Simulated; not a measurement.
# Phonons of Ge under compression and expansion

Ge (space group P6₃/mmc, No. 194), a = 3.791 Å and c = 6.263 Å. Phonons computed with PBEsol in the unnamed code at this volume V and at 0.97 and 1.03 V.

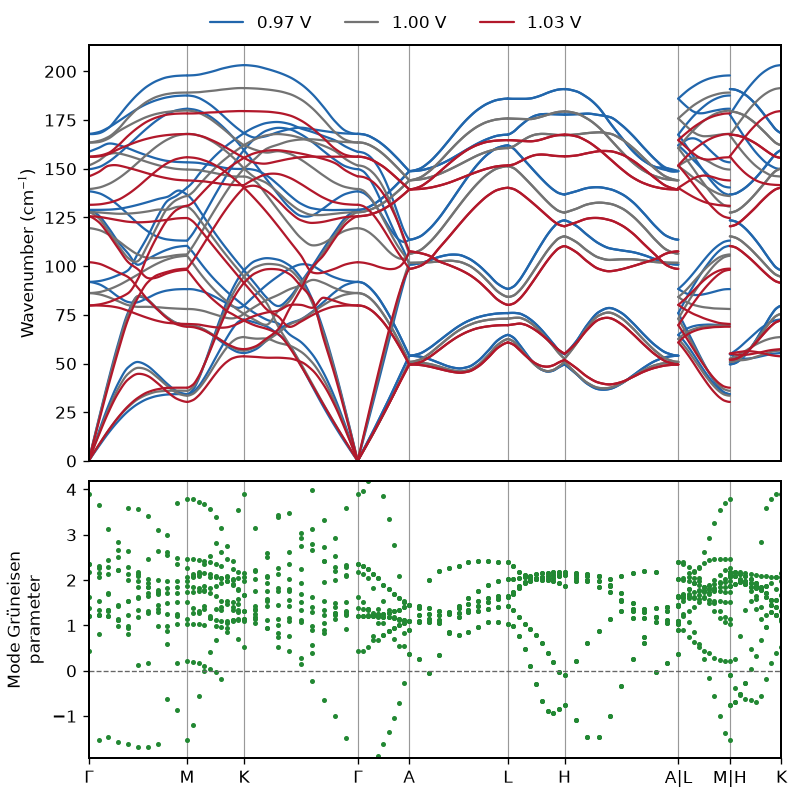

From 97 to 103 % of the volume the highest frequency goes from 203 cm⁻¹ to 180 cm⁻¹. Not every branch softens on expansion: branch 2 between H and L, about 20 % of the way from H hardens. The lower panel gives the mode Grüneisen parameters, −d ln ω / d ln V, one dot for each branch and wavevector. Their median on this path is 1.55. The lowest, −2.2, is negative: that mode hardens when the crystal expands.

This is not the usual form of Ge, which has the space group Fd3̄m.

Wall times in the study that this comes from, which may hold more runs than are used here (unnamed code, PBEsol, Ge, 4 atoms, cutoff 420 eV), all on 4 threads of Arm Neoverse V1, shared host:

| run | k-mesh | q-mesh | runs | wall time |
| --- | --- | --- | --- | --- |
| SCF | 6×6×2 | – | 1 | 2.3 s |
| cell relaxation | 12×12×4 | – | 1 | 3.2 min |
| cell relaxation | 12×12×8 | – | 4 | 17 to 36 s each |
| DFPT phonons | 12×12×8 | – | 1 | 2 min |
| DFPT phonons | 12×12×8 | 3×3×2 | 3 | 26 to 27 min each |
